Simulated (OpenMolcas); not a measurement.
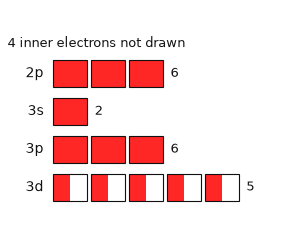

The outer shells of the leading configuration of the lowest level: a box for each of the 2l + 1 orbitals, shaded by the share of the shell that is filled, with the electron count at the right.

## Run report: Fe³⁺, multiconfigurational calculation (part 1 of 2)

Fe³⁺, among 6 point charges of −2.2 e at 2.1 Å, trigonal antiprism (D3d), axial distortion 1.12, whose field is part of the energies. Computed at this level: state-averaged CASSCF, active space 5 electrons in the shell 3d, basis ANO-RCC-VTZP, DKH2 scalar Hamiltonian, spin-orbit coupling by RASSI with atomic mean-field integrals (OpenMolcas).

## Input file
```
&GATEWAY
Coord
1

Fe 0.0 0.0 0.0
Basis=ANO-RCC-VTZP
Group=XYZ
NoMove
AngMom=0.0 0.0 0.0
AMFI
XField
3 Angstrom 0
0.000000 1.842075 1.008344 -2.200000
1.595284 -0.921038 1.008344 -2.200000
1.595284 0.921038 -1.008344 -2.200000
&SEWARD
&RASSCF
FileOrb=start.orb
Symmetry=1
Spin=6
nActEl=5 0 0
Inactive=3 6
Ras2=5 0
CIRoot=1 1 1
SDav=1
CIMx=300
Iter=120 100
PrWF=0.3
OrbListing=Nothing
MaxOrb=0
SupSym
1
15 4 5 6 7 8 12 13 14 15 16 17 18 19 20 21
0
>>> COPY $Project.JobIph JOB001
&RASSCF
FileOrb=start.orb
Symmetry=1
Spin=4
nActEl=5 0 0
Inactive=3 6
Ras2=5 0
CIRoot=24 24 1
SDav=24
CIMx=300
Iter=120 100
PrWF=0.3
OrbListing=Nothing
MaxOrb=0
SupSym
1
15 4 5 6 7 8 12 13 14 15 16 17 18 19 20 21
0
>>> COPY $Project.JobIph JOB002
&RASSCF
FileOrb=start.orb
Symmetry=1
Spin=2
nActEl=5 0 0
Inactive=3 6
Ras2=5 0
CIRoot=75 75 1
SDav=75
CIMx=300
Iter=120 100
PrWF=0.3
OrbListing=Nothing
MaxOrb=0
SupSym
1
15 4 5 6 7 8 12 13 14 15 16 17 18 19 20 21
0
>>> COPY $Project.JobIph JOB003
&RASSI
NrOfJobIphs=3 1 24 75
1
1 2 3 4 5 6 7 8 9 10 11 12 13 14 15 16 17 18 19 20 21 22 23 24
1 2 3 4 5 6 7 8 9 10 11 12 13 14 15 16 17 18 19 20 21 22 23 24 25 26 27
28 29 30 31 32 33 34 35 36 37 38 39 40 41 42 43 44 45 46 47 48 49 50 51
52 53 54 55 56 57 58 59 60 61 62 63 64 65 66 67 68 69 70 71 72 73 74 75
IphNames
JOB001
JOB002
JOB003
EJob
SpinOrbit
DIPRint=1.0
SOCoupling=1000.0
Subsets=2
Property=9
'ANGMOM' 1 'ANGMOM' 2 'ANGMOM' 3 'MLTPL  1' 1 'MLTPL  1' 2 'MLTPL  1' 3
'AMFI' 1 'AMFI' 2 'AMFI' 3
SOProperty=3
'ANGMOM' 1 'ANGMOM' 2 'ANGMOM' 3
```

The file start.orb holds starting orbitals from an earlier step. A driver script formed the levels outside the program, from RASSI's spin-orbit matrix and the active-space energies, averaged over the components of each term or state.

Hardware: 1 thread of Arm Neoverse V1, 24 GiB of memory available, shared host.

Command:
```bash
OMP_NUM_THREADS=1 MOLCAS_MEM=1689 MOLCAS_PROJECT=a pymolcas a.inp > a.log  # once for each step of the input, in one work folder
```

## Output (extracts)
```
--- SEWARD ---
Basis set label: FE.ANO-RCC...6S5P3D2F1G.

      Electronic valence basis set:
      ------------------
      Associated Effective Charge  26.000000 au
      Associated Actual Charge     26.000000 au
      Nuclear Model: Point charge

      Shell  nPrim  nBasis  Cartesian Spherical Contaminant
         s      21       6        X
         p      15       5        X
         d      10       3                 X
         f       6       2                 X
         g       4       1                 X
                  Relativistic Douglas-Kroll-Hess integrals:
                    - DKH order of Hamiltonian: 2
                    - DKH order of Properties : 0
                  Atomic mean-field integrals
--- RASSCF ---
Wave function specifications:
      -----------------------------

      Number of closed shell electrons          18
      Number of electrons in active shells       5
      Max number of holes in RAS1 space          0
      Max nr of electrons in RAS3 space          0
      Number of inactive orbitals                9
      Number of active orbitals                  5
      Number of secondary orbitals              45
      Spin quantum number                      2.5
      State symmetry                             1
Orbital specifications:
      -----------------------

      Symmetry species                           1   2
                                                ag  au
      Frozen orbitals                            0   0
      Inactive orbitals                          3   6
      Active orbitals                            5   0
      RAS1 orbitals                              0   0
      RAS2 orbitals                              5   0
      RAS3 orbitals                              0   0
      Secondary orbitals                        22  23
      Deleted orbitals                           0   0
      Number of basis functions                 30  29
      Number of CSFs                             1
      Number of root(s) required                 1
      Iter CI   SX   CI       RASSCF       Energy    max ROT     max BLB   max BLB  Level Ln srch  Step   QN
          iter iter root      energy       change     param      element    value   shift minimum  type update
 Nr of preliminary CI iterations:   1
      Total energies have been shifted. Add                -1000.00 au
        1   1   11    1  -279.17555428    0.00E+00  -1.91E-01*   5  11 2 -3.89E-01*  0.00   0.00    SX    NO
        2   1   13    1  -279.42593650   -2.50E-01*  4.85E-02    6  12 2  2.81E-01*  0.00   0.00    SX    NO
        3   1   12    1  -279.45376748   -2.78E-02* -4.18E-02    5  11 2 -1.25E-01*  0.00   0.00    SX    NO
        4   1   12    1  -279.46287658   -9.11E-03* -3.05E-02    6  12 2  8.13E-02*  0.00   0.00    SX    NO
        5   1   12    1  -279.46580839   -2.93E-03* -1.33E-02    6  12 2 -4.89E-02*  0.00   0.61    QN   YES
        6   1    9    1  -279.46792913   -2.12E-03*  7.46E-04    5  11 2 -3.01E-03*  0.00   1.07    QN   YES
        7   1    9    1  -279.46793840   -9.27E-06* -3.61E-04    6  19 1  3.15E-04*  0.00   0.92    QN   YES
        8   1    7    1  -279.46793863   -2.24E-07*  1.18E-04    6  14 1 -9.52E-05   0.00   0.73    QN   YES
        9   1    6    1  -279.46793866   -3.92E-08* -4.27E-06    6  14 1  4.73E-06   0.00   0.99    QN   YES
       10   1    4    1  -279.46793866   -3.89E-11  -1.02E-06    6  19 1 -8.93E-07   0.00   0.82    QN   YES
      Convergence after 10 iterations
       11   1    4    1  -279.46793866   -5.23E-12  -1.02E-06    4  10 2  3.46E-07   0.00   0.82    QN   YES
      Natural orbitals and occupation numbers for root  1
      sym 1:   1.000000   1.000000   1.000000   1.000000   1.000000
::    RASSCF root number  1 Total energy:  -1279.46793866
--- RASSCF ---
Wave function specifications:
      -----------------------------

      Number of closed shell electrons          18
      Number of electrons in active shells       5
      Max number of holes in RAS1 space          0
      Max nr of electrons in RAS3 space          0
      Number of inactive orbitals                9
      Number of active orbitals                  5
      Number of secondary orbitals              45
      Spin quantum number                      1.5
      State symmetry                             1
Orbital specifications:
      -----------------------

      Symmetry species                           1   2
                                                ag  au
      Frozen orbitals                            0   0
      Inactive orbitals                          3   6
      Active orbitals                            5   0
      RAS1 orbitals                              0   0
      RAS2 orbitals                              5   0
      RAS3 orbitals                              0   0
      Secondary orbitals                        22  23
      Deleted orbitals                           0   0
      Number of basis functions                 30  29
      Number of CSFs                            24
      Number of root(s) required                24
      Iter CI   SX   CI       RASSCF       Energy    max ROT     max BLB   max BLB  Level Ln srch  Step   QN
          iter iter root      energy       change     param      element    value   shift minimum  type update
 Nr of preliminary CI iterations:   1
      Total energies have been shifted. Add                -1000.00 au
        1   1    9    0  -279.25166149    0.00E+00   1.87E-02    6  14 1 -2.16E-02*  0.00   0.00    SX    NO
        2   1   12    0  -279.25264504   -9.84E-04* -1.00E-02    4  12 2 -2.28E-02*  0.00   0.00    SX    NO
        3   1   11    0  -279.25285435   -2.09E-04*  6.73E-03    4  12 2  1.16E-02*  0.00   0.00    SX    NO
        4   1   11    0  -279.25293478   -8.04E-05*  4.32E-03    4  12 2 -8.14E-03*  0.00   0.00    SX    NO
        5   1   11    0  -279.25296939   -3.46E-05*  1.69E-03    4  12 2  5.25E-03*  0.00   0.61    QN   YES
        6   1    6    0  -279.25299464   -2.52E-05* -8.13E-06    5  10 2  1.37E-05   0.00   1.00    QN   YES
        7   1    4    0  -279.25299464   -4.31E-10  -1.35E-06    4  17 1  1.56E-06   0.00   0.94    QN   YES
      Convergence after  7 iterations
        8   1    4    0  -279.25299464   -7.28E-12  -1.35E-06    4  12 2 -6.24E-07   0.00   0.94    QN   YES
      Natural orbitals and occupation numbers for root  1
      sym 1:   0.887030   0.498406   1.498162   1.112970   1.003432
      Natural orbitals and occupation numbers for root  2
      sym 1:   0.507498   0.862797   1.002516   1.130263   1.496926
      Natural orbitals and occupation numbers for root  3
      sym 1:   0.678992   0.678996   1.000000   1.321005   1.321008
::    RASSCF root number  1 Total energy:  -1279.30390464
::    RASSCF root number  2 Total energy:  -1279.30390464
::    RASSCF root number  3 Total energy:  -1279.30378969
::    RASSCF root number  4 Total energy:  -1279.30012868
::    RASSCF root number  5 Total energy:  -1279.30005534
::    RASSCF root number  6 Total energy:  -1279.30005533
::    RASSCF root number  7 Total energy:  -1279.29882676
::    RASSCF root number  8 Total energy:  -1279.29864393
::    RASSCF root number  9 Total energy:  -1279.29864393
::    RASSCF root number 10 Total energy:  -1279.27553690
::    RASSCF root number 11 Total energy:  -1279.27553689
::    RASSCF root number 12 Total energy:  -1279.26746272
::    RASSCF root number 13 Total energy:  -1279.26222458
::    RASSCF root number 14 Total energy:  -1279.26222458
::    RASSCF root number 15 Total energy:  -1279.25820927
::    RASSCF root number 16 Total energy:  -1279.25088862
::    RASSCF root number 17 Total energy:  -1279.25088859
::    RASSCF root number 18 Total energy:  -1279.18491313
::    RASSCF root number 19 Total energy:  -1279.18203435
::    RASSCF root number 20 Total energy:  -1279.18203434
::    RASSCF root number 21 Total energy:  -1279.17997369
::    RASSCF root number 22 Total energy:  -1279.17977082
::    RASSCF root number 23 Total energy:  -1279.17611001
::    RASSCF root number 24 Total energy:  -1279.17611000
--- RASSCF ---
Wave function specifications:
      -----------------------------

      Number of closed shell electrons          18
      Number of electrons in active shells       5
      Max number of holes in RAS1 space          0
      Max nr of electrons in RAS3 space          0
      Number of inactive orbitals                9
      Number of active orbitals                  5
      Number of secondary orbitals              45
      Spin quantum number                      0.5
      State symmetry                             1
Orbital specifications:
      -----------------------

      Symmetry species                           1   2
                                                ag  au
      Frozen orbitals                            0   0
      Inactive orbitals                          3   6
      Active orbitals                            5   0
      RAS1 orbitals                              0   0
      RAS2 orbitals                              5   0
      RAS3 orbitals                              0   0
      Secondary orbitals                        22  23
      Deleted orbitals                           0   0
      Number of basis functions                 30  29
      Number of CSFs                            75
      Number of root(s) required                75
      Iter CI   SX   CI       RASSCF       Energy    max ROT     max BLB   max BLB  Level Ln srch  Step   QN
          iter iter root      energy       change     param      element    value   shift minimum  type update
 Nr of preliminary CI iterations:   1
      Total energies have been shifted. Add                -1000.00 au
        1   1    9    0  -279.12482860    0.00E+00   8.18E-03    4  12 1 -1.13E-02*  0.00   0.00    SX    NO
        2   1   11    0  -279.12518655   -3.58E-04*  4.09E-03    4  12 2 -1.37E-02*  0.00   0.00    SX    NO
        3   1   11    0  -279.12526017   -7.36E-05* -2.64E-03    4  12 2  7.08E-03*  0.00   0.00    SX    NO
        4   1   10    0  -279.12528881   -2.86E-05*  1.66E-03    4  12 2 -4.96E-03*  0.00   0.00    SX    NO
        5   1   10    0  -279.12530103   -1.22E-05*  6.42E-04    4  12 2  3.21E-03*  0.00   0.61    QN   YES
        6   1    6    0  -279.12531007   -9.03E-06*  4.59E-06    6  14 1 -4.08E-06   0.00   1.00    QN   YES
        7   1    4    0  -279.12531007   -1.04E-10  -9.46E-07    6  19 1  9.84E-07   0.00   0.87    QN   YES
      Convergence after  7 iterations
        8   1    4    0  -279.12531007   -3.87E-12  -9.46E-07    4  12 2 -2.63E-07   0.00   0.87    QN   YES
      Natural orbitals and occupation numbers for root  1
      sym 1:   0.540692   0.540693   1.022612   1.448001   1.448001
      Natural orbitals and occupation numbers for root  2
      sym 1:   0.556449   0.597501   1.429366   1.038042   1.378643
      Natural orbitals and occupation numbers for root  3
      sym 1:   0.572026   0.581767   1.420732   1.389239   1.036236
::    RASSCF root number  1 Total energy:  -1279.23244232
::    RASSCF root number  2 Total energy:  -1279.23191768
::    RASSCF root number  3 Total energy:  -1279.23191768
::    RASSCF root number  4 Total energy:  -1279.23049548
::    RASSCF root number  5 Total energy:  -1279.22985990
::    RASSCF root number  6 Total energy:  -1279.22985989
::    RASSCF root number  7 Total energy:  -1279.22918731
::    RASSCF root number  8 Total energy:  -1279.22918731
::    RASSCF root number  9 Total energy:  -1279.22832878
::    RASSCF root number 10 Total energy:  -1279.22807551
::    RASSCF root number 11 Total energy:  -1279.22804381
::    RASSCF root number 12 Total energy:  -1279.22804380
::    RASSCF root number 13 Total energy:  -1279.22674485
::    RASSCF root number 14 Total energy:  -1279.20397912
::    RASSCF root number 15 Total energy:  -1279.20376232
::    RASSCF root number 16 Total energy:  -1279.20376231
::    RASSCF root number 17 Total energy:  -1279.19874145
::    RASSCF root number 18 Total energy:  -1279.19874144
::    RASSCF root number 19 Total energy:  -1279.19150149
::    RASSCF root number 20 Total energy:  -1279.19017020
::    RASSCF root number 21 Total energy:  -1279.18805698
::    RASSCF root number 22 Total energy:  -1279.18805698
::    RASSCF root number 23 Total energy:  -1279.18729377
::    RASSCF root number 24 Total energy:  -1279.18393855
::    RASSCF root number 25 Total energy:  -1279.18393854
::    RASSCF root number 26 Total energy:  -1279.18034101
::    RASSCF root number 27 Total energy:  -1279.18034100
::    RASSCF root number 28 Total energy:  -1279.18004805
::    RASSCF root number 29 Total energy:  -1279.17617654
::    RASSCF root number 30 Total energy:  -1279.17617653
```

(Continued in part 2.) Outcome of the run: converged.

The OpenMolcas run behind this took 26 s of wall time on one thread of Arm Neoverse V1. The machine was shared with other jobs, which can slow a run.
